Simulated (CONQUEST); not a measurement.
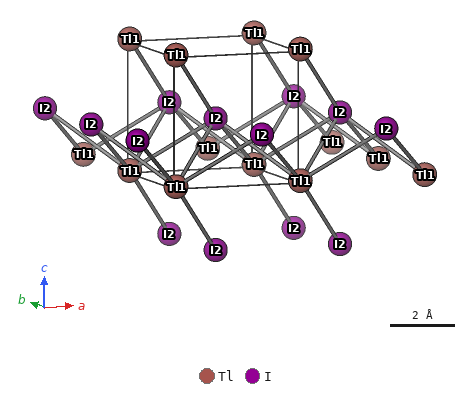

**Figure 1.** The starting structure (ball-and-stick view of the cell of the calculation, repeated 2 × 2 × 1, seen at an oblique angle; bonded neighbours outside the cell are drawn too; atoms are numbered from 1 in the order of the input).

## TlI: geometry relaxation (part 1 of 2)

- system: TlI (P1, 2 atoms in the cell)
- method: Kohn-Sham DFT of a periodic cell, PW91, PseudoDojo NC PBE, spin-polarised (CONQUEST 1.3)

The structure derives from an entry of the Crystallography Open Database.

## Input
```
IO.Title TlI
IO.Coordinates coords.dat
IO.FractionalAtomicCoords T
IO.Iprint 2
IO.Iprint_init 1
General.NumberOfSpecies 2
General.PseudopotentialType hamann
General.FunctionalType -109134
General.DifferentFunctional T
AtomMove.TypeOfRun sqnm
AtomMove.FullStress T
Grid.GridCutoff 80
DM.SolutionMethod diagon
Diag.MPMesh T
Diag.GammaCentred T
Diag.MPMeshX 3
Diag.MPMeshY 3
Diag.MPMeshZ 3
Diag.kT 0.00036749
minE.SCTolerance 1e-6
SC.MaxIters 100
IO.AtomChargeOutput T
Spin.SpinPolarised T
Spin.FixSpin F
SC.LinearMixingFactor 0.3
SC.MaxPulay 8
SC.AbsResidual T
SC.WaveDependentMetric T
General.NeutralAtom F
AtomMove.NumSteps 30
AtomMove.WriteExtXYZ T
AtomMove.OutputFreq 1
AtomMove.WriteXSF F
AtomMove.MaxForceTol 1e-3
%block ChemicalSpeciesLabel
1 204.380 Tl
2 126.900 I
%endblock
%block Tl
Atom.SpinNeUp 6.7500
Atom.SpinNeDn 6.2500
%endblock
%block I
Atom.SpinNeUp 3.5000
Atom.SpinNeDn 3.5000
%endblock
```

Machine: 1 thread of Intel Xeon @ 2.50GHz (Skylake/Cascade Lake), 16 GiB of memory available, shared host.

Launch command:
```bash
Conquest
```

## What the program printed
```
Simulation cell dimensions:     7.9331 a0 x     7.9331 a0 x     7.9331 a0

      Atomic coordinates (a0)
         Atom         X         Y         Z  Species
            1    0.1616    0.0859    0.1294        1
            2    4.0023    3.6071    3.6356        2

WARNING: matrix size is a prime number      13

WARNING: prime: set block_size_c = block_size_r = 1

         Monkhorst-Pack mesh:   3 x   3 x   3 gamma-centred
        This calculation includes non-local pseudopotentials,
         with a maximum core radius of      8.39869461

    Job title: TlI
    Job to be run: SQNM atomic relaxation

    Ground state search:
      Support functions represented with PAO basis
      1:1 PAO to SF mapping
      Spin-polarised electrons; population difference free
      Solving for the K matrix using diagonalisation
      Using Fermi-Dirac smearing

    Integration grid size:     32 x   32 x   32

    Integration grid spacing:  0.248 a0 x 0.248 a0 x 0.248 a0

    Number of species:  2
    --------------------------------------------------------
    |   #  mass (au)  Charge (e)  SF Rad (a0)  NSF  Label  |
    --------------------------------------------------------
    |   1    204.380      13.000        8.677    9  Tl     |
    |   2    126.900       7.000        6.941    4  I      |
    --------------------------------------------------------
          SCF tolerance:                 0.00000100
          SCF iterations:               100

    LibXC version:  6. 2. 2
    Using the GGA functional Perdew & Wang 91
    Using the GGA functional Perdew & Wang 91

           radial cut-off to be used is taken to be max PAO cut-off radius for this species:    8.398695

           greatest ang. mom. for making density from PAOs:  2

           radial cut-off to be used is taken to be max PAO cut-off radius for this species:    6.503269

           greatest ang. mom. for making density from PAOs:  1
    Minimum blocs/proc is      512. Maximum blocs/proc is      512

         edge lengths of orthorhombic supercell:    7.933070    7.933070    7.933070 a.u.

         set_ewald: cartesian components of real-cell primitive translations vectors:

         vector no:  1:    7.933070    0.000000    0.000000
         vector no:  2:    0.000000    7.933070    0.000000
         vector no:  3:    0.000000    0.000000    7.933070

         volume of real-space cell:         499.256702

         const_zeta_0:  0.142859067326E+01 const_zeta_1:  0.285718134653E+01
         const_phi_0:  0.512142939401E+01 const_phi_1:  0.508748124788E+01
         total charge:  0.200000000000E+02 mean-square charge:  0.109000000000E+03
         mean number density:  0.400595523399E-02 mean interparticle distance:  0.390602572875E+01

         cartesian components of reciprocal-space primitive vectors:

         basis vector no:  1:    0.792024    0.000000    0.000000
         basis vector no:  2:    0.000000    0.792024    0.000000
         basis vector no:  3:    0.000000    0.000000    0.792024

         radius of sphere inscribed in real-space cell:    3.966535

         no. of atoms in cell:    2

         lower bound on inter-particle separation:    3.966535

         run_mode:  0
 Ewald gamma:  0.633138860549E-01
 Ewald real_space cutoff distance:  0.203510413689E+02
 Ewald recip-space cutoff wavevector:  0.256041403639E+01

         set_ewald: Ewald Gaussian self-energy: -0.309478898473E+02 Ewald net-charge energy: -0.198772817748E+02

         integer limits for recip-space covering set:    3    3    3

         nos of partitions in cell edges:    2    2    2

         partition cell vectors:

         partition cell vector no:    1       3.966535    0.000000    0.000000
         partition cell vector no:    2       0.000000    3.966535    0.000000
         partition cell vector no:    3       0.000000    0.000000    3.966535

         diameter of sphere circumscribed round partition cell:    6.870240

        +++ ng_cover:      2744
        +++ ncoverx, y, z:      14      14      14
        +++ nspanlx, y, z:       6       6       6
        +++ nx_origin, y, z:       1       1       1
    set_atom_dens: In set_atomic_density, electrons (spin=1):      10.250000000000
    set_atom_dens: In set_atomic_density, electrons (spin=2):       9.750000000000
 matrix_size & matrix_size_padH =           13          13

         ++++++ Ewald real-space energy:  0.203164971680E+01

         Ewald total energy: -0.480195807272E+02

    sqnm: starting SQNM atomic relaxation
    sqnm: Tolerance:   0.0010 Ha/a0 Maximum steps:   30
      PulayMixSC: Starting Pulay mixing, A_up =  0.300 A_dn =  0.300
      PulayMixSC: Spin populations are to be relaxed.
      PulayMixSC: with wave dependent metric, q1 =  0.100
          Harris-Foulkes Energy            :       -73.847979151698084 Ha
      PulayMixSC: Pulay iteration     1 residual:              0.10030E+01
          Harris-Foulkes Energy            :       -73.844707722387156 Ha
      PulayMixSC: Pulay iteration     2 residual:              0.29519E-01
          Harris-Foulkes Energy            :       -73.844458359369142 Ha
      PulayMixSC: Pulay iteration     3 residual:              0.87821E-02
          Harris-Foulkes Energy            :       -73.844267431956595 Ha
      PulayMixSC: Pulay iteration     4 residual:              0.23119E-02
          Harris-Foulkes Energy            :       -73.844240617111808 Ha
      PulayMixSC: Pulay iteration     5 residual:              0.54264E-03
          Harris-Foulkes Energy            :       -73.844240102425402 Ha
      PulayMixSC: Pulay iteration     6 residual:              0.39720E-03
          Harris-Foulkes Energy            :       -73.844239285085422 Ha
      PulayMixSC: Pulay iteration     7 residual:              0.18682E-04
          Harris-Foulkes Energy            :       -73.844239284004956 Ha
      PulayMixSC: Pulay iteration     8 residual:              0.12028E-04
          Harris-Foulkes Energy            :       -73.844239284030678 Ha
      PulayMixSC: Pulay iteration     9 residual:              0.47213E-06
      PulayMixSC: Reached SCF tolerance of  0.47213E-06 after      9 iterations
      | Number of electrons (u/d)=        10.000018       10.000017
      |* Harris-Foulkes energy   =       -73.844239284030678 Ha
      |* DFT total energy        =       -73.844239284035666 Ha

      force: Forces on atoms (Ha/a0)
      force:  Atom   X              Y              Z
      force:     1  -0.0015387733  -0.0051057229  -0.0051992789
      force:     2   0.0014658973   0.0051385697   0.0054099298

      force: Maximum force :        0.00540993(Ha/a0) on atom         2 in z direction
      force: Force Residual:        0.00752628 Ha/a0
      force: Total stress:         -3.19726566    -0.20024938    -0.21905746 GPa
                            -0.20024938    -3.01455567    -0.68139013
                            -0.21905746    -0.68139013    -2.99402743
      force: Average pressure:      3.06861625 GPa

      get_E_and_F: Change in energy during last step of electronic optimisation: -0.25722E-10

    GeomOpt - Iter:    0 MaxF:   0.00540993 Ha/a0 E:     -73.84423928 Ha dE:     0.00000000 Ha

      back_lm: Initial energy is       -73.844239 Ha

         ++++++ Ewald real-space energy:  0.202723744317E+01

         Ewald total energy: -0.480270912918E+02
      PulayMixSC: Starting Pulay mixing, A_up =  0.300 A_dn =  0.300
      PulayMixSC: Spin populations are to be relaxed.
      PulayMixSC: with wave dependent metric, q1 =  0.100
          Harris-Foulkes Energy            :       -73.844350814779375 Ha
      PulayMixSC: Pulay iteration     1 residual:              0.45526E-02
          Harris-Foulkes Energy            :       -73.844350583043834 Ha
[... 52 further cycles ...]
      PulayMixSC: Pulay iteration     4 residual:              0.52676E-04
          Harris-Foulkes Energy            :       -73.846135258966157 Ha
      PulayMixSC: Pulay iteration     5 residual:              0.14459E-04
          Harris-Foulkes Energy            :       -73.846135258574179 Ha
      PulayMixSC: Pulay iteration     6 residual:              0.71243E-05
          Harris-Foulkes Energy            :       -73.846135258403280 Ha
      PulayMixSC: Pulay iteration     7 residual:              0.21270E-06
      PulayMixSC: Reached SCF tolerance of  0.21270E-06 after      7 iterations
      | Number of electrons (u/d)=        10.000017       10.000017
      |* Harris-Foulkes energy   =       -73.846135258403280 Ha
      |* DFT total energy        =       -73.846135258408225 Ha
      get_E_and_F: Change in energy during last step of electronic optimisation:  0.17090E-09

      force: Forces on atoms (Ha/a0)
      force:  Atom   X              Y              Z
      force:     1  -0.0004034869  -0.0010024934  -0.0012105723
      force:     2   0.0001827307   0.0010493680   0.0009750625

      force: Maximum force :        0.00121057(Ha/a0) on atom         1 in z direction
      force: Force Residual:        0.00153600 Ha/a0
      force: Total stress:         -2.28892068    -0.02474767    -0.01269631 GPa
                            -0.02474767    -2.29438638    -0.08907331
                            -0.01269631    -0.08907331    -2.29704086
      force: Average pressure:      2.29344931 GPa

      Simulation cell dimensions:     7.9331 a0 x     7.9331 a0 x     7.9331 a0

      Atomic coordinates (a0)
         Atom         X         Y         Z  Species
            1    0.1263    7.8717    7.9128        1
            2    4.0427    3.7563    3.8013        2
    sqnm: search direction has magnitude          0.02310557

    GeomOpt - Iter:   11 MaxF:   0.00121057 Ha/a0 E:     -73.84613526 Ha dE:    -0.00121609 Ha

    Force Residual:              0.00153600 Ha/a0
    Maximum force:               0.00121057 Ha/a0
    Force tolerance:             0.00100000 Ha/a0
    Energy change:              -0.00121609 Ha
      single_step: initial energy is       -73.846135 Ha

         ++++++ Ewald real-space energy:  0.194260053150E+01

         Ewald total energy: -0.481724887328E+02
      PulayMixSC: Starting Pulay mixing, A_up =  0.300 A_dn =  0.300
      PulayMixSC: Spin populations are to be relaxed.
      PulayMixSC: with wave dependent metric, q1 =  0.100
          Harris-Foulkes Energy            :       -73.846199663785256 Ha
      PulayMixSC: Pulay iteration     1 residual:              0.12415E-01
          Harris-Foulkes Energy            :       -73.846198012892799 Ha
      PulayMixSC: Pulay iteration     2 residual:              0.33965E-03
          Harris-Foulkes Energy            :       -73.846197419504747 Ha
      PulayMixSC: Pulay iteration     3 residual:              0.74470E-04
          Harris-Foulkes Energy            :       -73.846197400121511 Ha
      PulayMixSC: Pulay iteration     4 residual:              0.52487E-05
          Harris-Foulkes Energy            :       -73.846197400050585 Ha
      PulayMixSC: Pulay iteration     5 residual:              0.16735E-05
          Harris-Foulkes Energy            :       -73.846197400044716 Ha
      PulayMixSC: Pulay iteration     6 residual:              0.15931E-06
      PulayMixSC: Reached SCF tolerance of  0.15931E-06 after      6 iterations
      | Number of electrons (u/d)=        10.000015       10.000015
      |* Harris-Foulkes energy   =       -73.846197400044716 Ha
      |* DFT total energy        =       -73.846197400049206 Ha
      get_E_and_F: Change in energy during last step of electronic optimisation:  0.58691E-11
```
